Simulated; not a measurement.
# V_K (+1) in a 54-atom cell of KBr (Fm-3m)

One charge state (+1) of a vacancy in KBr (Fm-3m), run in a cell of 54 host atoms with 1 K taken out.

Program: an electronic-structure code. Level of theory: plane-wave PAW DFT, PBEsol; relaxation and single points of a defect supercell at fixed charge in a uniform background. Results are calculated unless marked as measured.

### Step 1. Starting point

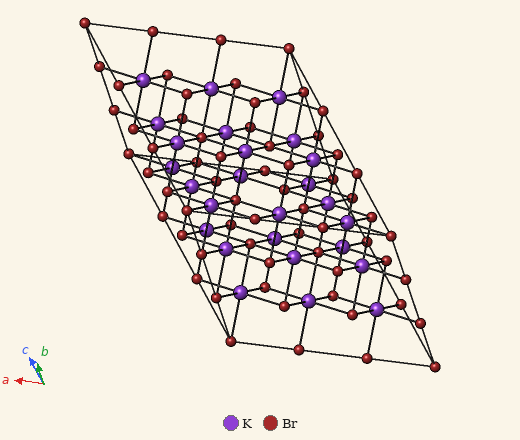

The starting structure, seen from a free direction (potassium purple, bromine red). Bonds to atoms that aren't drawn are left out. Some periodic images of atoms are drawn too.

The cell holds 53 atoms: 26 K and 27 Br. Cell: a = 13.895 Å, b = 13.895 Å, c = 13.895 Å, α = 60.0°, β = 60.0°, γ = 60.0°. It derives from KBr (space group Fm-3m). Nearest the centre at fractional (0.667, 0.667, 0.333): Br28 at 3.27 Å, Br44 at 3.27 Å, Br32 at 3.27 Å, Br34 at 3.27 Å, Br46 at 3.27 Å, Br50 at 3.27 Å, K15 at 4.63 Å, K39 at 4.63 Å. The cell carries charge +1.

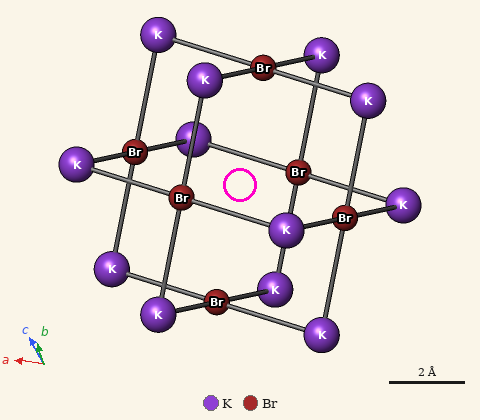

The atoms within 5 Å of the centre. A ring marks the centre wherever it is empty.

Screening for the image-charge correction: ε∞ = 2.62, ε0 = 5.31, from a response run on this crystal (DFPT, PBEsol) at that run's own cell.

The cell's shortest repeat is 13.9 Å.

The run is spin-polarised, with the moment locked to 2 μB.

### Step 2. Relaxation, PBEsol

Each atom starts 0.05 Å or so off its site in a random direction: a symmetric start keeps its symmetry, and would miss off-centre moves and Jahn–Teller distortions. Forces are taken at one point at (¼, ¼, ¼). The cell holds 1 electron fewer than the neutral one, with a uniform background that keeps it neutral on the whole. The moment is locked at 2 μB to get this spin state; other moments, where tried, are runs of their own.

File qp1_M2.relax/input.yaml:

```yaml
crystal:
  lattice:
    - [0.0, 9.82489774, 9.82489774]
    - [9.82489774, 0.0, 9.82489774]
    - [9.82489774, 9.82489774, 0.0]
  atoms:
    - { symbol: K, position: [0.0, 0.0, 0.0] }
    - { symbol: Br, position: [0.16666667, 0.16666667, 0.16666667] }
    - { symbol: K, position: [0.0, 0.0, 0.33333333] }
    - { symbol: Br, position: [0.16666667, 0.16666667, 0.5] }
    - { symbol: K, position: [0.0, 0.0, 0.66666667] }
    - { symbol: Br, position: [0.16666667, 0.16666667, 0.83333333] }
    - { symbol: K, position: [0.0, 0.33333333, 0.0] }
    - { symbol: Br, position: [0.16666667, 0.5, 0.16666667] }
    - { symbol: K, position: [0.0, 0.33333333, 0.33333333] }
    - { symbol: Br, position: [0.16666667, 0.5, 0.5] }
    - { symbol: K, position: [0.0, 0.33333333, 0.66666667] }
    - { symbol: Br, position: [0.16666667, 0.5, 0.83333333] }
    - { symbol: K, position: [0.0, 0.66666667, 0.0] }
    - { symbol: Br, position: [0.16666667, 0.83333333, 0.16666667] }
    - { symbol: K, position: [0.0, 0.66666667, 0.33333333] }
    - { symbol: Br, position: [0.16666667, 0.83333333, 0.5] }
    - { symbol: K, position: [0.0, 0.66666667, 0.66666667] }
    - { symbol: Br, position: [0.16666667, 0.83333333, 0.83333333] }
    - { symbol: K, position: [0.33333333, 0.0, 0.0] }
    - { symbol: Br, position: [0.5, 0.16666667, 0.16666667] }
    - { symbol: K, position: [0.33333333, 0.0, 0.33333333] }
    - { symbol: Br, position: [0.5, 0.16666667, 0.5] }
    - { symbol: K, position: [0.33333333, 0.0, 0.66666667] }
    - { symbol: Br, position: [0.5, 0.16666667, 0.83333333] }
    - { symbol: K, position: [0.33333333, 0.33333333, 0.0] }
    - { symbol: Br, position: [0.5, 0.5, 0.16666667] }
    - { symbol: K, position: [0.33333333, 0.33333333, 0.33333333] }
    - { symbol: Br, position: [0.5, 0.5, 0.5] }
    - { symbol: K, position: [0.33333333, 0.33333333, 0.66666667] }
    - { symbol: Br, position: [0.5, 0.5, 0.83333333] }
    - { symbol: K, position: [0.33333333, 0.66666667, 0.0] }
    - { symbol: Br, position: [0.5, 0.83333333, 0.16666667] }
    - { symbol: K, position: [0.33333333, 0.66666667, 0.33333333] }
    - { symbol: Br, position: [0.5, 0.83333333, 0.5] }
    - { symbol: K, position: [0.33333333, 0.66666667, 0.66666667] }
    - { symbol: Br, position: [0.5, 0.83333333, 0.83333333] }
    - { symbol: K, position: [0.66666667, 0.0, 0.0] }
    - { symbol: Br, position: [0.83333333, 0.16666667, 0.16666667] }
    - { symbol: K, position: [0.66666667, 0.0, 0.33333333] }
    - { symbol: Br, position: [0.83333333, 0.16666667, 0.5] }
    - { symbol: K, position: [0.66666667, 0.0, 0.66666667] }
    - { symbol: Br, position: [0.83333333, 0.16666667, 0.83333333] }
    - { symbol: K, position: [0.66666667, 0.33333333, 0.0] }
    - { symbol: Br, position: [0.83333333, 0.5, 0.16666667] }
    - { symbol: K, position: [0.66666667, 0.33333333, 0.33333333] }
    - { symbol: Br, position: [0.83333333, 0.5, 0.5] }
    - { symbol: K, position: [0.66666667, 0.33333333, 0.66666667] }
    - { symbol: Br, position: [0.83333333, 0.5, 0.83333333] }
    - { symbol: K, position: [0.66666667, 0.66666667, 0.0] }
    - { symbol: Br, position: [0.83333333, 0.83333333, 0.16666667] }
    - { symbol: Br, position: [0.83333333, 0.83333333, 0.5] }
    - { symbol: K, position: [0.66666667, 0.66666667, 0.66666667] }
    - { symbol: Br, position: [0.83333333, 0.83333333, 0.83333333] }
  host:
    repeats: [3, 3, 3]
    atoms:
      - { symbol: K, position: [0.0, 0.0, 0.0] }
      - { symbol: Br, position: [0.5, 0.5, 0.5] }
total_charge: 1
basis:
  ecutwfc: 420
  xc_grid: 2
hamiltonian:
  xc: pbesol
  pseudopotentials: { kind: paw, paw: { folder: soft_1 }, xc_functional: pbe }
kpoints:
  mp_grid: { grid: [1, 1, 1], shift: [0.25, 0.25, 0.25] }
magnetization:
  spin_polarized: true
  initial_magnetization: 2
  spin_locking: { lock_magnetization: hard }
scf:
  occupations: { method: fixed }
  max_iter: 80
output:
  forces: true
  charged_corrections:
    epsilon: 2.62
    static_epsilon: 5.31
    defect_position: [0.666667, 0.666667, 0.333333]
relax:
  f_tol: 0.02
  max_steps: 80
  random_displacement: { amplitude: 0.05, seed: 7897 }
checkpoint:
  write: "../qp1_M2.relax.run"
  compress: false
  write_wavefunctions: true
  write_every: 100000
```

The run is started by

```console
$ dft run input.yaml --threads 8 --pin off --max-ram 15073MiB --backend cpu --events-out ev --progress --plain --runs-dir out
```

Numbers of over 12 decimals in the logs are rounded to 6 here.

The program printed:

```text
[... repeated set-up lines and file paths are left out, and long positions are rounded to six places ...]
Engine: dft, aarch64-unknown-linux-gnu
Pseudopotentials: kind: paw
Pseudopotential: K, paw, valence charge 9, recommended cutoff 420 eV (normal), soft_1/K.paw
Pseudopotential: Br, paw, valence charge 7, recommended cutoff 420 eV (normal), soft_1/Br.paw
Functional definition: PBEsol
  exchange = pbesol_x
  correlation = pbesol_c
Crystal: 53 atoms, lattice volume = 1896.768 Å³
Basis set: ecut = 420 eV, 37117 PW (Γ), exchange–correlation on 192×192×192 points (8 copies of the dense FFT grid, shifted against one another)
Bands: 265, of which v1, the nominal top of the filled ones, is band 211 counted from 1 (210 counted from 0)
Symmetry: 1 space group operations
k-points: 1
Non-local potential: K, projectors of the file, l = 0: 3, l = 1: 2, l = 2: 2
Non-local potential: Br, projectors of the file, l = 0: 2, l = 1: 2, l = 2: 2
PAW form: soft (Blöchl's): semilocal exchange-correlation on the pseudo side does not see the compensation charge
PAW frozen core: K, regenerated for the run's functional, and the local potential with it (the file was generated under x = pbe(κ = 0.804, μ = 0.219515), c = pbe(β = 0.066725))
PAW frozen core: Br, regenerated for the run's functional, and the local potential with it (the file was generated under x = pbe(κ = 0.804, μ = 0.219515), c = pbe(β = 0.066725))
PAW one-centre angular grid: K, 110 points (default); XC on 64 Gauss nodes
PAW one-centre angular grid: Br, 110 points (default); XC on 64 Gauss nodes
Initial density: superposition of atomic densities (chi_scale 0.1, normalization cell, long waves kept (reshape's long-wave potential 0.20 eV rms))
Starting moments: Σ|m| = 2 μB on 53 of 53 sites
Initial wavefunctions: pseudopotential atomic-orbital guess
Functional: x = pbesol(κ = 0.804, μ = 0.123457), c = pbesol(β = 0.046)
SCF iter   1: F=—  HF=-113413.509762 eV  |F-HF|=—  |Δ(HF+E_count)|=         —  Δρ=2.09e-2 (↑1.78e-2 ↓2.09e-2)  dr2=5.32e1  dr2_m=2.30e-1  M=2.000 μB ∫|m|=2.086 μB  β_m=0.30  ethr=3.10e-3  ⟨swp⟩=7.0  Hψ=1534  notcnv=0  defer=102
preconditioner: auto → Resta (q_TF=auto, 2.124 Å⁻¹)  ε∞=2.3  [insulator: Δε(μ)=0.072 eV  Ē_g=14.117 eV  n_scr=330 (ndim 8)  ℏωp=16.4 eV  f_vac=0.008  ε∞_Penn≈2.3]
spin=Collinear: Resta preconditioning applied to the charge; magnetization (m = ρ↑ − ρ↓) channel mixes plain (no charge-response kernel on spin).
SCF iter   2: F=—  HF=-113399.479605 eV  |F-HF|=—  |Δ(HF+E_count)|=    1.40e1  Δρ=1.36e-2 (↑9.67e-3 ↓1.36e-2)  dr2=2.17e1  dr2_m=2.74e-1  M=2.000 μB ∫|m|=2.104 μB  β_m=0.46  ethr=3.10e-3  ⟨swp⟩=3.0  Hψ=921  notcnv=0  defer=103
SCF iter   3: F=—  HF=-113394.233380 eV  |F-HF|=—  |Δ(HF+E_count)|=    5.25e0  Δρ=1.08e-2 (↑3.86e-3 ↓1.08e-2)  dr2=1.09e1  dr2_m=3.66e-1  M=2.000 μB ∫|m|=2.164 μB  β_m=0.41  ethr=3.10e-3  ⟨swp⟩=3.0  Hψ=1097  notcnv=0  defer=104
SCF iter   4: F=—  HF=-113392.382283 eV  |F-HF|=—  |Δ(HF+E_count)|=    1.85e0  Δρ=6.32e-3 (↑2.68e-3 ↓6.32e-3)  dr2=3.49e0  dr2_m=1.25e-1  M=2.000 μB ∫|m|=2.129 μB  β_m=0.67  ethr=2.59e-3  ⟨swp⟩=1.5  Hψ=568  notcnv=0  defer=104
SCF iter   5: F=—  HF=-113392.147824 eV  |F-HF|=—  |Δ(HF+E_count)|=   2.34e-1  Δρ=8.36e-3 (↑1.59e-3 ↓8.36e-3)  dr2=5.53e0  dr2_m=2.80e-1  M=2.000 μB ∫|m|=2.144 μB  β_m=0.62  ethr=8.26e-4  ⟨swp⟩=3.0  Hψ=808  notcnv=0  defer=104
SCF iter   6: F=—  HF=-113392.285008 eV  |F-HF|=—  |Δ(HF+E_count)|=   1.37e-1  Δρ=8.99e-3 (↑9.55e-4 ↓8.99e-3)  dr2=7.37e0  dr2_m=3.22e-1  M=2.000 μB ∫|m|=2.157 μB  β_m=0.42  ethr=8.26e-4  ⟨swp⟩=2.5  Hψ=944  notcnv=0  defer=104
SCF iter   7: F=—  HF=-113392.047150 eV  |F-HF|=—  |Δ(HF+E_count)|=   2.38e-1  Δρ=7.01e-3 (↑8.71e-4 ↓7.01e-3)  dr2=4.26e0  dr2_m=1.90e-1  M=2.000 μB ∫|m|=2.139 μB  β_m=0.45  ethr=8.26e-4  ⟨swp⟩=2.5  Hψ=620  notcnv=0  defer=103
SCF iter   8: F=—  HF=-113391.791737 eV  |F-HF|=—  |Δ(HF+E_count)|=   2.55e-1  Δρ=3.05e-3 (↑5.22e-4 ↓3.05e-3)  dr2=7.16e-1  dr2_m=3.74e-2  M=2.000 μB ∫|m|=2.071 μB  β_m=0.35  ethr=8.26e-4  ⟨swp⟩=1.5  Hψ=567  notcnv=0  defer=103
SCF iter   9: F=—  HF=-113391.798372 eV  |F-HF|=—  |Δ(HF+E_count)|=   6.64e-3  Δρ=3.67e-3 (↑3.62e-4 ↓3.67e-3)  dr2=1.04e0  dr2_m=5.86e-2  M=2.000 μB ∫|m|=2.075 μB  β_m=0.53  ethr=1.70e-4  ⟨swp⟩=1.0  Hψ=431  notcnv=0  defer=103
SCF iter  10: F=—  HF=-113391.847882 eV  |F-HF|=—  |Δ(HF+E_count)|=   4.95e-2  Δρ=5.29e-3 (↑3.29e-4 ↓5.29e-3)  dr2=2.35e0  dr2_m=1.17e-1  M=2.000 μB ∫|m|=2.088 μB  β_m=0.35  ethr=1.70e-4  ⟨swp⟩=2.5  Hψ=621  notcnv=0  defer=104
SCF iter  11: F=—  HF=-113391.776851 eV  |F-HF|=—  |Δ(HF+E_count)|=   7.10e-2  Δρ=1.97e-3 (↑2.08e-4 ↓1.97e-3)  dr2=2.98e-1  dr2_m=1.71e-2  M=2.000 μB ∫|m|=2.068 μB  β_m=0.45  ethr=1.70e-4  ⟨swp⟩=1.0  Hψ=431  notcnv=0  defer=103
SCF iter  12: F=—  HF=-113391.766042 eV  |F-HF|=—  |Δ(HF+E_count)|=   1.08e-2  Δρ=2.65e-3 (↑1.96e-4 ↓2.65e-3)  dr2=5.36e-1  dr2_m=2.94e-2  M=2.000 μB ∫|m|=2.072 μB  β_m=0.36  ethr=7.07e-5  ⟨swp⟩=2.5  Hψ=451  notcnv=0  defer=104
SCF iter  13: F=—  HF=-113391.754895 eV  |F-HF|=—  |Δ(HF+E_count)|=   1.11e-2  Δρ=8.76e-4 (↑1.16e-4 ↓8.76e-4)  dr2=4.15e-2  dr2_m=3.48e-3  M=2.000 μB ∫|m|=2.066 μB  β_m=0.32  ethr=7.07e-5  ⟨swp⟩=1.0  Hψ=497  notcnv=0  defer=103
SCF iter  14: F=—  HF=-113391.754596 eV  |F-HF|=—  |Δ(HF+E_count)|=   2.99e-4  Δρ=6.93e-4 (↑9.53e-5 ↓6.93e-4)  dr2=3.44e-2  dr2_m=2.11e-3  M=2.000 μB ∫|m|=2.066 μB  β_m=0.30  ethr=9.82e-6  ⟨swp⟩=2.0  Hψ=438  notcnv=0  defer=104
SCF iter  15: F=—  HF=-113391.757457 eV  |F-HF|=—  |Δ(HF+E_count)|=   2.86e-3  Δρ=1.27e-3 (↑8.72e-5 ↓1.27e-3)  dr2=1.26e-1  dr2_m=6.79e-3  M=2.000 μB ∫|m|=2.069 μB  β_m=0.21  ethr=8.14e-6  ⟨swp⟩=2.0  Hψ=511  notcnv=0  defer=104  recentre
SCF iter  16: F=—  HF=-113391.753952 eV  |F-HF|=—  |Δ(HF+E_count)|=   3.50e-3  Δρ=5.05e-4 (↑7.59e-5 ↓5.05e-4)  dr2=1.82e-2  dr2_m=1.14e-3  M=2.000 μB ∫|m|=2.067 μB  β_m=0.16  ethr=8.14e-6  ⟨swp⟩=1.5  Hψ=438  notcnv=0  defer=104
SCF iter  17: F=—  HF=-113391.753647 eV  |F-HF|=—  |Δ(HF+E_count)|=   3.06e-4  Δρ=1.90e-4 (↑7.02e-5 ↓1.90e-4)  dr2=2.07e-3  dr2_m=1.83e-4  M=2.000 μB ∫|m|=2.067 μB  β_m=0.18  ethr=4.31e-6  ⟨swp⟩=1.0  Hψ=431  notcnv=0  defer=103
SCF iter  18: F=—  HF=-113391.753180 eV  |F-HF|=—  |Δ(HF+E_count)|=   4.67e-4  Δρ=9.99e-5 (↑5.74e-5 ↓9.99e-5)  dr2=5.46e-4  dr2_m=5.24e-5  M=2.000 μB ∫|m|=2.067 μB  β_m=0.28  ethr=4.91e-7  ⟨swp⟩=1.0  Hψ=479  notcnv=0  defer=102
SCF iter  19: F=—  HF=-113391.753258 eV  |F-HF|=—  |Δ(HF+E_count)|=   7.78e-5  Δρ=1.87e-4 (↑3.21e-5 ↓1.87e-4)  dr2=2.76e-3  dr2_m=1.53e-4  M=2.000 μB ∫|m|=2.068 μB  β_m=0.20  ethr=1.29e-7  ⟨swp⟩=1.5  Hψ=603  notcnv=0  defer=102  recentre
[...]
SCF iter  27: F=-113391.753227 eV  HF=-113391.753227 eV  |F-HF|=4.23e-8  |Δ(HF+E_count)|=   2.53e-7  Δρ=1.49e-6 (↑9.58e-7 ↓1.49e-6)  dr2=1.89e-7  dr2_m=6.25e-9  M=2.000 μB ∫|m|=2.068 μB  ethr=7.10e-10  ⟨swp⟩=1.0  Hψ=1020  notcnv=0
SCF 1 converged in 27 iterations: F = -113391.753227 eV  dr2 = 1.89e-7
  greatest PAW one-centre occupation: 0.987 electrons in one spin orbital (limit 2), on the K atom at site 0 (counted from 0), in its partial waves of l = 0
relax step   1: F+E_penalty+E_count = -113391.75322698 eV  Δ(F+E_penalty+E_count) = +0.000e0 eV  max|allowed force component| = 1.351e-1 eV/Å  Δτ_max = 0.0000 Å  (27 SCF iters, dr2 threshold 1.00e-5 eV, accepted)
[... the SCF cycles and remarks between the steps are left out from here to the last step ...]
relax step   2: F+E_penalty+E_count = -113391.85547643 eV  Δ(F+E_penalty+E_count) = -1.022e-1 eV  max|allowed force component| = 8.045e-2 eV/Å  Δτ_max = 0.0679 Å  (18 SCF iters, dr2 threshold 1.14e-6 eV, accepted)
relax step   3: F+E_penalty+E_count = -113391.89148051 eV  Δ(F+E_penalty+E_count) = -3.600e-2 eV  max|allowed force component| = 1.108e-2 eV/Å  Δτ_max = 0.0761 Å  (17 SCF iters, dr2 threshold 4.05e-7 eV, accepted)
iter 1 solved again at ethr=4.57e-12 eV; its pass at ethr=3.10e-3 eV (dr2=1.93e-8 eV) is discarded
SCF iter   1: F=—  HF=-113391.891480 eV  |F-HF|=—  |Δ(HF+E_count)|=         —  Δρ=4.67e-7 (↑3.12e-7 ↓4.67e-7)  dr2=1.97e-8  dr2_m=6.74e-10  M=2.000 μB ∫|m|=2.070 μB  β_m=0.30  ethr=4.57e-12  ⟨swp⟩=1.0  Hψ=1382  notcnv=0  defer=102
SCF iter   2: F=—  HF=-113391.891481 eV  |F-HF|=—  |Δ(HF+E_count)|=   1.10e-8  Δρ=1.14e-6 (↑2.36e-7 ↓1.14e-6)  dr2=1.14e-7  dr2_m=5.44e-9  M=2.000 μB ∫|m|=2.070 μB  β_m=0.22  ethr=4.57e-12  ⟨swp⟩=2.0  Hψ=903  notcnv=0  recentre
iter 3 did not close the SCF: its close was put off for a magnetic moment that had not settled (scf_convergence_deferred on its scf_iter line)
SCF iter   3: F=-113391.891481 eV  HF=-113391.891481 eV  |F-HF|=7.14e-9  |Δ(HF+E_count)|=   2.20e-9  Δρ=5.66e-7 (↑2.33e-7 ↓5.66e-7)  dr2=2.85e-8  dr2_m=1.24e-9  M=2.000 μB ∫|m|=2.070 μB  β_m=0.20  ethr=4.57e-12  ⟨swp⟩=1.0  Hψ=972  notcnv=0
iter 4 did not close the SCF: its close was put off for a magnetic moment that had not settled (scf_convergence_deferred on its scf_iter line)
SCF iter   4: F=-113391.891481 eV  HF=-113391.891481 eV  |F-HF|=2.91e-9  |Δ(HF+E_count)|=   7.61e-9  Δρ=3.97e-7 (↑1.50e-7 ↓3.97e-7)  dr2=1.39e-8  dr2_m=5.94e-10  M=2.000 μB ∫|m|=2.070 μB  β_m=0.17  ethr=4.57e-12  ⟨swp⟩=1.0  Hψ=985  notcnv=0
SCF iter   5: F=-113391.891481 eV  HF=-113391.891481 eV  |F-HF|=6.40e-10  |Δ(HF+E_count)|=   6.43e-9  Δρ=9.68e-8 (↑5.45e-8 ↓9.68e-8)  dr2=1.06e-9  dr2_m=2.44e-11  M=2.000 μB ∫|m|=2.070 μB  ethr=3.29e-12  ⟨swp⟩=1.0  Hψ=1085  notcnv=0
SCF 4 converged in 5 iterations: F = -113391.891481 eV  dr2 = 1.06e-9
relax step   4: F+E_penalty+E_count = -113391.89148052 eV  Δ(F+E_penalty+E_count) = -1.289e-8 eV  max|allowed force component| = 1.108e-2 eV/Å  Δτ_max = 0.0000 Å  (5 SCF iters, accepted)
NSCF: frozen V_eff on 1 k-points
the search or the solves at the SCF's close seem to have found levels that the self-consistency loop had missed (the run counts 4). By its estimate they hold under 1e-12 electrons; where the run keeps them, the occupations were computed again with them
SCF converged after 5 iterations
Magnetization: 2.0000 μB (212.0000 up, 210.0000 down)
Absolute magnetization: 2.0554 μB (∫|ρ↑−ρ↓|, with the PAW one-centre terms)
Spin contamination: 0.0005 ħ² per cell (⟨S²⟩ above its minimum at these occupations)
Per-site moments (μB) at R_I (Å): [(0.00116044, 1.314224), (0.055748, 1.351385), (0.000114926, 1.347872), [... 50 left out ...]
Free energy (F): -113391.891481 eV
Harris-Foulkes:  -113391.891481 eV  (|F-HF|=6.40e-10)
Internal energy: -113391.891481 eV  (E = F + TS)
E sigma→0 (E₀):  -113391.891481 eV
Fermi energy:    0.892265 (↑ 0.865943, ↓ 0.892265) eV
--- Per-component energies (eV) ---
  E_band       = -3510.466400
  E_kinetic    = 10183.862017
  E_local      = -21940.765774  (includes V_loc(G=0)·N_el)
  E_nonlocal   = 1751.167640
  E_hartree    = 7317.480897
  E_xc         = -8745.139589
  E_vxc        = -7218.868575  (∫ρ·V_xc dr)
  E_paw        = -81073.580112  (= ΣΔE_a)
  E_vpaw       = -920.823261  (= ΣTr[D̂ρ^β])
  E_aug_tail   = -0.000146  (compensation charges beyond the density's cutoff)
  E_ewald      = -20890.212745
  E_core_change = 5.296332  (= ΣΔE_core)
  E_smearing   = -0.000000  (= −TS)
  E_closure    = 0.000000  (closes the sum)
  E_deformation_potential = 9.394226  (in the stress; not in F)
  Σ components = -113391.891481   (vs F -113391.891481, Δ=0.00e0)
--- Forces (eV/Å), atoms counted from 1 ---
  atom   1  K     -0.00188600    -0.00118000     0.00110034
  atom   2  Br    -0.00187761     0.00011997    -0.00147325
  [... 10 atoms left out ...]
  atom  13  K      0.00184731    -0.00035159     0.00145239
  [... 1 atom left out ...]
  atom  15  K     -0.00223208    -0.00368891     0.00028337
  [... 12 atoms left out ...]
  atom  28  Br     0.00255215    -0.00075251    -0.01107555
  [... 3 atoms left out ...]
  atom  32  Br     0.00055663    -0.00972645     0.00148122
  [... 1 atom left out ...]
  atom  34  Br     0.00928329     0.00063701     0.00434256
  [... 9 atoms left out ...]
  atom  44  Br    -0.00865487     0.00336656     0.00431666
  [... 1 atom left out ...]
  atom  46  Br     0.00087850     0.00747506     0.00071498
  atom  47  K     -0.00202307    -0.00347934    -0.00005618
  [... 2 atoms left out ...]
  atom  50  Br    -0.00119121    -0.00033792     0.00595886
  [... 1 atom left out ...]
  atom  52  K      0.00017089    -0.00169387    -0.00525189
  [... 1 atom left out ...]
  max |Σ_I F_I| component: 4.47e-6 eV/Å
--- Charged-cell corrections in eV (Makov–Payne, q = +1.000 e, ε = 5.310) ---
  F (periodic)     = -113391.891481  (uncorrected; the corrections below are reported, never added to it)
  E_corr1          = +0.316370  (monopole, q²α_M/2εL)
  F Makov-Payne    = -113391.575110  (F + E_corr1; no measured alignment; for a localised charge, not one spread in a band: unchecked)
  no potential alignment in this run, which stands beside a crystal: run the host's input off dft write-host-input, and read the two finished runs by dft place-levels (neither reads a slab, a wire or a sheet, whose cell leaves a vacuum)
--- Band table (eV) ---
  k-point 0 ↑: bands = ["-26.5734", "-26.5722", "-26.5714", "-26.5709", [... 257 left out ...] "8.8778", "8.9033", "8.9038", "9.0404"]
  k-point 0 ↓: bands = ["-26.5733", "-26.5721", "-26.5713", "-26.5708", [... 257 left out ...] "8.8974", "8.9147", "8.9153", "9.0476"]
--- Relaxed structure (4 steps of the walk, 4 accepted, 0 SCFs on fresh bases) ---
  F+E_penalty+E_count = -113391.89148052 eV   max|allowed force component| = 1.108e-2 eV/Å
  atoms:
    - { symbol: K, position: [0.002412, 0.001449, -0.001768] }
    - { symbol: Br, position: [0.166772, 0.166725, 0.166641] }
    [... 10 atoms left out ...]
    - { symbol: K, position: [-0.003191, 0.666180, 0.003084] }
    [... 1 atom left out ...]
    - { symbol: K, position: [-0.002013, 0.666320, 0.333265] }
    [... 12 atoms left out ...]
    - { symbol: Br, position: [0.494557, 0.493490, 0.505570] }
    [... 3 atoms left out ...]
    - { symbol: Br, position: [0.494193, 0.839027, 0.160363] }
    [... 1 atom left out ...]
    - { symbol: Br, position: [0.493796, 0.839016, 0.506026] }
    [... 9 atoms left out ...]
    - { symbol: Br, position: [0.839136, 0.493437, 0.160171] }
    [... 1 atom left out ...]
    - { symbol: Br, position: [0.840114, 0.493412, 0.506100] }
    - { symbol: K, position: [0.667132, 0.336205, 0.663436] }
    [... 2 atoms left out ...]
    - { symbol: Br, position: [0.840233, 0.839350, 0.160219] }
    [... 1 atom left out ...]
    - { symbol: K, position: [0.667060, 0.666525, 0.663616] }
    [... 1 atom left out ...]
```

Run time: 2.5 min. Hardware: 8 threads of Arm Neoverse V2, shared host; peak memory 5 GiB; 19 min of CPU time.

(Part 1 of 2 ends here.)

[Logs are printed without paths, hosts, clocks, repeated set-up lines and the standing remarks that a program may print on its own settings, such as how far it seeks lower states.]

[Hosts, paths, dates, database ids (printed as entryN), source tags and the programs' standing remarks are cut or masked in the printed files.]

[A defect's name tells the site on which it was built; relaxed atoms can leave that site.]

[For some hosts the program warned that the k-mesh of the response run may be too coarse for force constants and the static dielectric constant; such warnings are not shown here.]
